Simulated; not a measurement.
**Single-point calculation of Li4Nb4O11 (charge +2)**

System: Li4Nb4O11 (defect cell, 19 atoms in the cell, total charge +2).
Method: DFT LDA, scalar-relativistic, plane waves, PAW, PAW set soft_1, no spin polarisation.

The structure derives from an entry of the Crystallography Open Database. Figures and captions count atoms from 1; the log counts them from 0 in places.

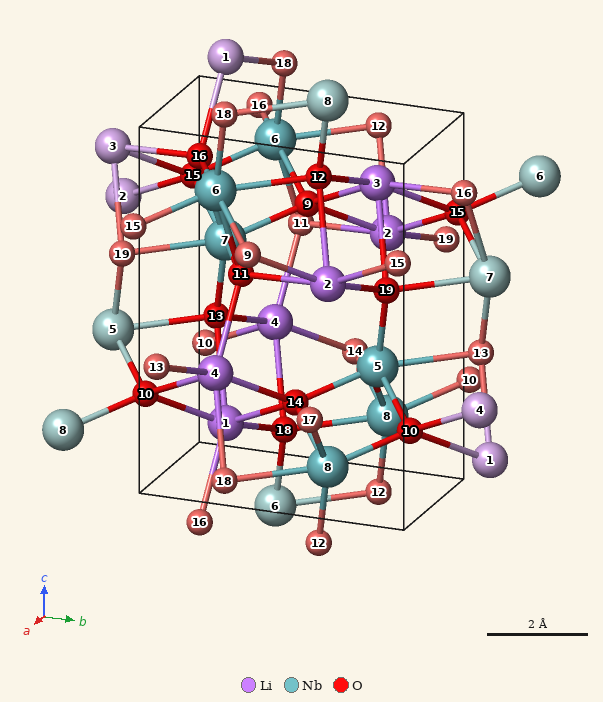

Figure 1. The structure as given in the input (ball-and-stick view of the cell of the calculation, seen slightly off an axis; neighbours outside the cell are drawn fainter; atoms are numbered from 1 in the order of the input).

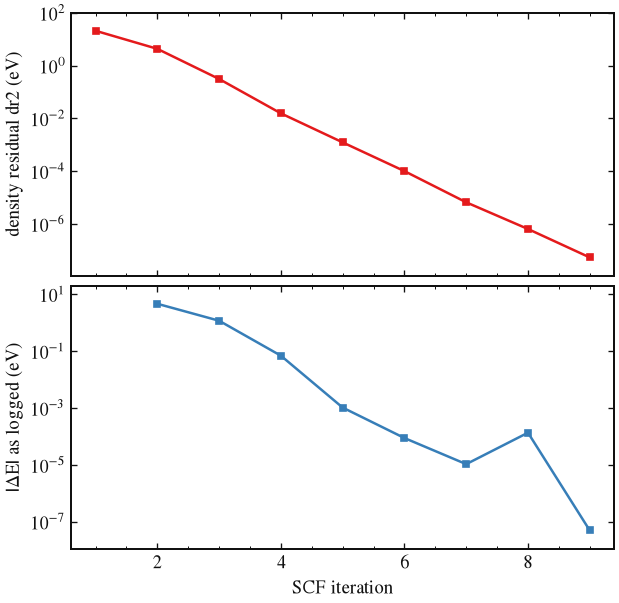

Figure 2. Convergence of the self-consistent field: density residual dr2 and size of the energy change against the SCF iteration. The residual falls at every step.

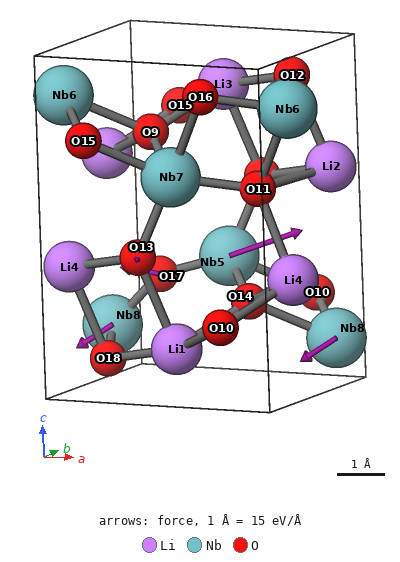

Figure 3. Forces on the atoms as pink arrows (ball-and-stick view of the cell of the calculation, seen slightly off an axis; atoms are numbered from 1 in the order of the input); the smallest are left out. The largest act on Nb5 (25.13 eV/Å); Nb8 (15.14 eV/Å); O17 (13.65 eV/Å). The geometry is not a stationary point of this energy.

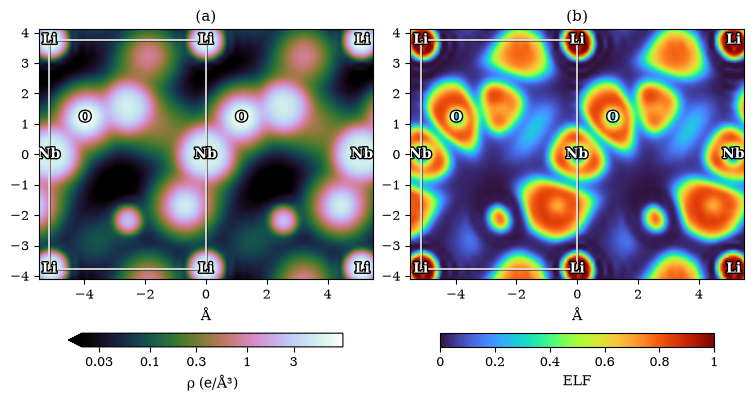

Figure 4. (a) valence pseudo-density; (b) ELF on the (010) plane of the calculation cell. Atoms in the plane: Li, Nb and O. Nb–O (1.68 Å): the density is about 1.9 e/Å³ at the midpoint; the ELF peaks at about 0.80 in the valence shell of O, 0.5 Å from its nucleus, and drops to about 0.35 between the two atoms. Away from the nuclei the density in this plane falls to 0.01 e/Å³ at its lowest. The strong features right at Li and Nb lie inside the PAW spheres (semicore, d or f shells) and say nothing about bonding. In a PAW calculation such maps are meaningful between the atoms, not at the nuclei.

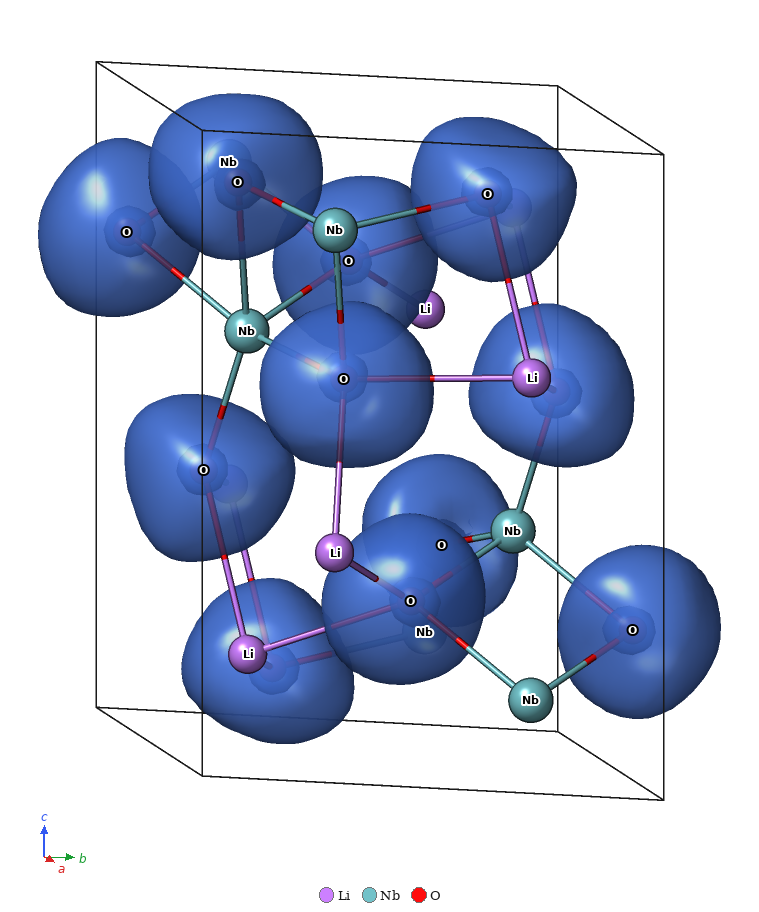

Figure 5. Isosurface of the ELF at 0.6 (blue), seen slightly off an axis. Core shells and regions of very low density are left out. Sticks mark near contacts. The outline is the calculation cell. Values along the shortest contacts: Nb–O (1.53 Å): the ELF is about 0.40 at the midpoint. Li–O (2.10 Å): the ELF is about 0.55 at the midpoint.

These pictures come from the run below.

**Input**
```yaml
crystal:
  lattice:
    - [5.1452322996, 0.0, 0.0]
    - [0.0, -2.9706012532, 4.620239036]
    - [0.0, -5.9412025064, -4.620239036]
  atoms:
    - { symbol: Li, position: [0.5, 0.2133117699, 0.1433441151] }
    - { symbol: Li, position: [0.0, 0.7133117699, 0.6433441151] }
    - { symbol: Li, position: [0.5, 0.7866882301, 0.8566558849] }
    - { symbol: Li, position: [0.0, 0.2866882301, 0.3566558849] }
    - { symbol: Nb, position: [0.5, 0.7881012484, 0.3559493758] }
    - { symbol: Nb, position: [0.0, 0.2881012484, 0.8559493758] }
    - { symbol: Nb, position: [0.5, 0.2118987516, 0.6440506242] }
    - { symbol: Nb, position: [0.0, 0.7118987516, 0.1440506242] }
    - { symbol: O, position: [0.3018964729, 0.4783352707, 0.7416321758] }
    - { symbol: O, position: [0.8018964729, 0.9783352707, 0.2416321758] }
    - { symbol: O, position: [0.8298515747, 0.3465872231, 0.6098841282] }
    - { symbol: O, position: [0.8682519525, 0.648483696, 0.9117806011] }
    - { symbol: O, position: [0.3682519525, 0.148483696, 0.4117806011] }
    - { symbol: O, position: [0.6981035271, 0.5216647293, 0.2583678242] }
    - { symbol: O, position: [0.1981035271, 0.0216647293, 0.7583678242] }
    - { symbol: O, position: [0.6701484253, 0.1534127769, 0.8901158718] }
    - { symbol: O, position: [0.2279767508, 0.6961194888, 0.3022650476] }
    - { symbol: O, position: [0.1317480475, 0.351516304, 0.0882193989] }
    - { symbol: O, position: [0.6317480475, 0.851516304, 0.5882193989] }
total_charge: 2
basis:
  ecutwfc: 420
kpoints:
  mp_grid: { grid: [4, 4, 4] }
hamiltonian:
  xc: lda
  pseudopotentials: { kind: paw, paw: { folder: soft_1 } }
scf:
  occupations: { method: gaussian, width: 0.05 }
output:
  forces: true
  stress: true
  eigenvalues: true
  write_density: true
  write_potential: true
  elf: true
  volumetric_format: npy
```

Launched with:
```bash
dft run input.yaml --threads 4 --pin off --max-ram 8192MiB --backend cpu --events-out ev --progress --plain --runs-dir out
```

**The program's output**
```
Warning: [file] the record states the generating functional pbe (its physics header spells it `PBE`), which answers neither for hamiltonian.xc's functional nor for the lda family's — results may be inconsistent (PPs are generated against a specific XC)
Warning: [file] the record states the generating functional pbe (its physics header spells it `PBE`), which answers neither for hamiltonian.xc's functional nor for the lda family's — results may be inconsistent (PPs are generated against a specific XC)
Warning: [file] the record states the generating functional pbe (its physics header spells it `PBE`), which answers neither for hamiltonian.xc's functional nor for the lda family's — results may be inconsistent (PPs are generated against a specific XC)
Engine: dft, aarch64-unknown-linux-gnu
Pseudopotentials: kind: paw
Pseudopotential: Li, paw, valence charge 3, recommended cutoff 420 eV (normal), [file]
Pseudopotential: Nb, paw, valence charge 13, recommended cutoff 420 eV (normal), [file]
Pseudopotential: O, paw, valence charge 6, recommended cutoff 420 eV (normal), [file]
Functional definition: SPW92
  exchange = slater_x
  correlation = pw_c
Crystal: 19 atoms, lattice volume = 211.853 Å³
Basis set: ecut = 420 eV, 4147 PW (Γ)
Bands: 83, of which v1, the nominal top of the filled ones, is band 64 counted from 1 (63 counted from 0)
Symmetry: 1 space group operations
Space group: P1 (ITA 1), of the structure as read, at distance tolerance 6.0e-5 Å
k-points: 36 of 64 (time reversal used)
Non-local potential: Li, projectors of the file, l = 0: 3, l = 1: 2, l = 2: 1
Non-local potential: Nb, projectors of the file, l = 0: 3, l = 1: 2, l = 2: 2, l = 3: 1
Non-local potential: O, projectors of the file, l = 0: 2, l = 1: 2, l = 2: 1
PAW form: soft (Blöchl's): semilocal exchange-correlation on the pseudo side does not see the compensation charge
PAW frozen core: Nb, regenerated for the run's functional, and the local potential with it (the file was generated under x = pbe(κ = 0.804, μ = 0.2195149727645171), c = pbe(β = 0.06672455060314922))
PAW frozen core: O, regenerated for the run's functional, and the local potential with it (the file was generated under x = pbe(κ = 0.804, μ = 0.2195149727645171), c = pbe(β = 0.06672455060314922))
PAW one-centre angular grid: Li, 110 points (default); XC on 64 Gauss nodes
PAW one-centre angular grid: Nb, 590 points (default); XC on 64 Gauss nodes
PAW one-centre angular grid: O, 110 points (default); XC on 64 Gauss nodes
Initial density: superposition of atomic densities (chi_scale 0.1, normalization cell, long waves kept (reshape's long-wave potential 0.11 eV rms))
Initial wavefunctions: pseudopotential atomic-orbital guess
Functional: x = slater, c = lda
SCF iter   1: F=—  HF=-24723.203803 eV  |F-HF|=—  |Δ(HF+E_count)|=         —  Δρ=1.05e-1  dr2=2.09e1  ethr=3.10e-3  ⟨swp⟩=6.6  Hψ=10940  notcnv=0  defer=38
preconditioner: auto → Resta (q_TF=auto, 2.509 Å⁻¹)  ε∞=4.9  [insulator: Δε(μ)=3.755 eV  Ē_g=12.154 eV  σ=0.050 eV  W_gap=1.00  n_scr=50 (ndim 8)  ℏωp=23.9 eV  f_vac=0.000  D(μ)=0.00/eV (n_scr^D=0)  ε∞_Penn≈4.9]
SCF iter   2: F=—  HF=-24718.633186 eV  |F-HF|=—  |Δ(HF+E_count)|=    4.57e0  Δρ=4.43e-2  dr2=4.32e0  ethr=3.10e-3  ⟨swp⟩=2.0  Hψ=5652  notcnv=0  defer=504
SCF iter   3: F=—  HF=-24717.477872 eV  |F-HF|=—  |Δ(HF+E_count)|=    1.16e0  Δρ=1.02e-2  dr2=3.11e-1  ethr=3.10e-3  ⟨swp⟩=2.3  Hψ=4259  notcnv=0  defer=504
SCF iter   4: F=—  HF=-24717.409355 eV  |F-HF|=—  |Δ(HF+E_count)|=   6.85e-2  Δρ=2.11e-3  dr2=1.55e-2  ethr=2.43e-4  ⟨swp⟩=2.8  Hψ=3705  notcnv=0  defer=521
SCF iter   5: F=—  HF=-24717.410390 eV  |F-HF|=—  |Δ(HF+E_count)|=   1.03e-3  Δρ=7.48e-4  dr2=1.23e-3  ethr=1.21e-5  ⟨swp⟩=3.0  Hψ=4935  notcnv=0  defer=521
SCF iter   6: F=—  HF=-24717.410478 eV  |F-HF|=—  |Δ(HF+E_count)|=   8.77e-5  Δρ=2.21e-4  dr2=1.00e-4  ethr=9.63e-7  ⟨swp⟩=2.0  Hψ=4483  notcnv=0  defer=521
SCF iter   7: F=—  HF=-24717.410488 eV  |F-HF|=—  |Δ(HF+E_count)|=   1.06e-5  Δρ=4.44e-5  dr2=6.57e-6  ethr=7.82e-8  ⟨swp⟩=2.0  Hψ=4051  notcnv=0  defer=521
SCF iter   8: F=—  HF=-24717.410623 eV  |F-HF|=—  |Δ(HF+E_count)|=   1.35e-4  Δρ=1.44e-5  dr2=6.39e-7  ethr=5.13e-9  ⟨swp⟩=2.0  Hψ=4619  notcnv=0  defer=521
SCF iter   9: F=-24717.410623 eV  HF=-24717.410623 eV  |F-HF|=2.05e-8  |Δ(HF+E_count)|=   4.96e-8  Δρ=5.10e-6  dr2=5.34e-8  ethr=7.81e-11  ⟨swp⟩=16.1  Hψ=22871  notcnv=0
SCF 1 converged in 9 iterations: F = -24717.410623 eV  dr2 = 5.34e-8
  greatest PAW one-centre occupation: 1.000 electrons in one spin orbital (limit 2), on the Li atom at site 0 (counted from 0), in its partial waves of l = 0
SCF converged after 9 iterations
Free energy (F): -24717.410623 eV
Harris-Foulkes:  -24717.410623 eV  (|F-HF|=2.05e-8)
Internal energy: -24717.410623 eV  (E = F + TS)
E sigma→0 (E₀):  -24717.410623 eV
Fermi energy:    7.767517 eV
--- Per-component energies (eV) ---
  E_band       = -1145.091235
  E_kinetic    = 3401.880088
  E_local      = -9279.373957  (includes V_loc(G=0)·N_el)
  E_nonlocal   = 896.923928
  E_hartree    = 3346.563165
  E_xc         = -1457.261120
  E_vxc        = -1828.115651  (∫ρ·V_xc dr)
  E_paw        = -13643.299219  (= ΣΔE_a)
  E_vpaw       = -1029.539929  (= ΣTr[D̂ρ^β])
  E_aug_tail   = 0.009986  (compensation charges beyond the density's cutoff)
  E_ewald      = -7985.622404
  E_core_change = 2.768911  (= ΣΔE_core)
  E_smearing   = -0.000000  (= −TS)
  E_closure    = -0.000000  (closes the sum)
  E_deformation_potential = 34.175448  (in the stress; not in F)
  Σ components = -24717.410623   (vs F -24717.410623, Δ=0.00e0)
--- Forces (eV/Å), atoms counted from 1 ---
  atom   1  Li     0.41029538    -0.37628669     0.73446139
  atom   2  Li    -0.35265517    -0.67219082    -0.40241357
  atom   3  Li     0.47608965     0.97596105     0.59966441
  atom   4  Li    -0.27445408     0.16669072    -0.54373809
  atom   5  Nb    22.10365179   -11.67295655     2.58040833
  atom   6  Nb    -0.45518275     1.35855497     0.37387974
  atom   7  Nb     0.50858892    -1.02821349    -0.23814244
  atom   8  Nb   -12.57360893     7.29111860     4.23081105
  atom   9  O     -0.10928569    -0.07332674     0.33944353
  atom  10  O     -0.37298252     0.76858476    -0.12788670
  atom  11  O      0.10376031     0.01562520     0.14236679
  atom  12  O      0.72575603    -0.55015395     0.16029405
  atom  13  O     -0.39593037     1.75601549     0.44407667
  atom  14  O      1.80339358     0.62171482     0.90619260
  atom  15  O      0.08223796    -0.09804031    -0.49112574
  atom  16  O     -0.21436741    -0.00781642    -0.22087014
  atom  17  O    -11.08766175     1.86319012    -7.74671697
  atom  18  O      0.33503431    -1.12023397    -0.20952800
  atom  19  O     -0.71263254     0.78175879    -0.53111788
  max |Σ_I F_I| component: 5.90e-5 eV/Å
--- Stress (GPa, compression-positive) ---
       33.807034     -13.716137      -3.040389
      -13.716137      15.437177       3.869982
       -3.040389       3.869982       8.156171
  P = ⅓ Tr σ = 19.1335 GPa (191.335 kbar)
--- Band table (eV; the first three rows and the last of 36) ---
  k-point 0: bands = ["-48.0048", "-47.6079", "-46.7221", "-46.6534", "-34.6383", "-34.5793", "-34.5352", "-34.4119", "-26.1673", "-24.9008", "-24.2672", "-24.1457", "-23.7736", "-23.5759", "-23.3867", "-23.1623", "-23.0347", "-22.9705", "-22.8328", "-22.7972", "-11.4074", "-9.8417", "-9.5328", "-9.3320", "-9.0079", "-8.9090", "-8.8033", "-8.4836", "-8.3194", "-8.2000", "-7.9679", "-0.3726", "-0.2164", "0.1863", "2.2386", "2.5789", "2.7077", "2.9672", "3.0361", "3.2224", "3.3047", "3.5786", "3.7208", "3.7305", "3.9176", "4.0996", "4.3132", "4.5049", "4.6656", "4.7085", "5.0089", "5.1156", "5.4117", "5.4695", "5.5044", "5.7217", "5.9088", "6.0055", "6.1805", "6.2845", "6.4269", "6.4466", "6.4667", "6.8547", "8.6674", "9.6705", "10.1219", "10.5676", "10.9714", "11.5214", "11.5978", "11.8452", "11.9190", "11.9788", "12.1327", "12.3263", "12.7254", "13.6138", "13.7711", "14.2325", "15.0562", "15.3373", "15.5759"]
  k-point 1: bands = ["-48.0048", "-47.6079", "-46.7220", "-46.6534", "-34.6383", "-34.5793", "-34.5352", "-34.4119", "-26.1673", "-24.9009", "-24.2668", "-24.1462", "-23.7739", "-23.5752", "-23.3867", "-23.1612", "-23.0369", "-22.9702", "-22.8322", "-22.7973", "-11.4002", "-9.8178", "-9.5709", "-9.4014", "-8.9447", "-8.9288", "-8.7719", "-8.4640", "-8.3484", "-8.1826", "-7.9708", "-0.3704", "-0.2180", "0.1847", "2.2574", "2.5592", "2.7074", "2.8611", "3.0891", "3.2474", "3.3283", "3.5667", "3.6787", "3.8024", "3.9769", "4.0755", "4.2841", "4.4358", "4.6041", "4.7477", "5.0218", "5.1442", "5.4580", "5.5055", "5.5574", "5.7435", "5.8315", "5.9669", "6.1299", "6.2455", "6.3376", "6.4729", "6.5852", "6.8459", "8.7450", "9.6457", "10.0990", "10.6046", "11.0229", "11.4848", "11.6100", "11.8492", "11.9214", "11.9721", "12.1440", "12.3287", "12.7215", "13.4902", "13.7520", "14.2369", "15.0028", "15.4063", "15.5650"]
  k-point 2: bands = ["-48.0048", "-47.6079", "-46.7220", "-46.6534", "-34.6383", "-34.5793", "-34.5352", "-34.4119", "-26.1673", "-24.9009", "-24.2664", "-24.1468", "-23.7741", "-23.5745", "-23.3866", "-23.1601", "-23.0392", "-22.9700", "-22.8315", "-22.7974", "-11.3930", "-9.7804", "-9.6348", "-9.4354", "-8.9541", "-8.9136", "-8.7218", "-8.4197", "-8.4038", "-8.1686", "-7.9731", "-0.3682", "-0.2195", "0.1832", "2.2893", "2.4751", "2.7229", "2.9493", "3.0421", "3.1762", "3.3549", "3.5996", "3.6128", "3.9190", "4.0019", "4.0785", "4.2397", "4.3578", "4.5898", "4.7645", "5.0184", "5.1754", "5.4172", "5.5832", "5.6328", "5.8150", "5.8380", "5.8719", "6.0474", "6.1818", "6.2885", "6.5026", "6.6572", "6.8323", "8.8289", "9.6162", "10.0813", "10.6379", "11.0651", "11.5018", "11.5667", "11.8335", "11.9184", "12.0376", "12.1139", "12.3386", "12.7112", "13.3988", "13.7231", "14.2213", "14.9726", "15.4255", "15.5859"]
  k-point 35: bands = ["-48.0000", "-47.6131", "-46.6949", "-46.6807", "-34.6381", "-34.5792", "-34.5354", "-34.4121", "-26.1237", "-24.9475", "-24.3114", "-24.1376", "-23.7552", "-23.5711", "-23.3042", "-23.2860", "-22.9751", "-22.9114", "-22.8893", "-22.8131", "-11.3107", "-9.6636", "-9.6138", "-9.1036", "-8.9929", "-8.9110", "-8.8616", "-8.6550", "-8.5584", "-8.1005", "-8.0244", "-0.3794", "-0.2485", "0.1060", "2.3861", "2.6026", "2.7204", "2.7833", "2.9935", "3.1349", "3.3270", "3.5722", "3.6813", "3.9157", "4.0172", "4.2219", "4.2574", "4.5401", "4.5669", "4.6908", "4.9569", "5.1218", "5.3266", "5.5084", "5.6699", "5.7890", "5.8040", "5.8519", "5.9428", "6.2165", "6.2972", "6.4020", "6.6399", "6.7594", "9.2614", "9.6120", "10.1051", "10.5670", "10.7979", "11.1888", "11.5052", "11.6949", "11.9333", "12.0585", "12.1566", "12.3482", "12.7954", "13.7443", "14.1827", "15.0208", "15.1525", "15.2939", "15.5143"]
```

**Results in brief**

```tsv
quantity	value
outcome	converged
electrons treated	128
free energy	−24717.4106 eV
Fermi energy	7.768 eV
gap on the k-point mesh	1.80 eV
pressure	19.13 GPa
largest force (length of the vector)	25.129 eV/Å
hardware	4 threads of Arm Neoverse N1, 98 GiB of memory available, shared host
wall time	45 s (CPU time 2.9 min)
peak memory	0.89 GiB
```

**Remarks**

Warnings of the run: the PAW datasets were made with another functional.
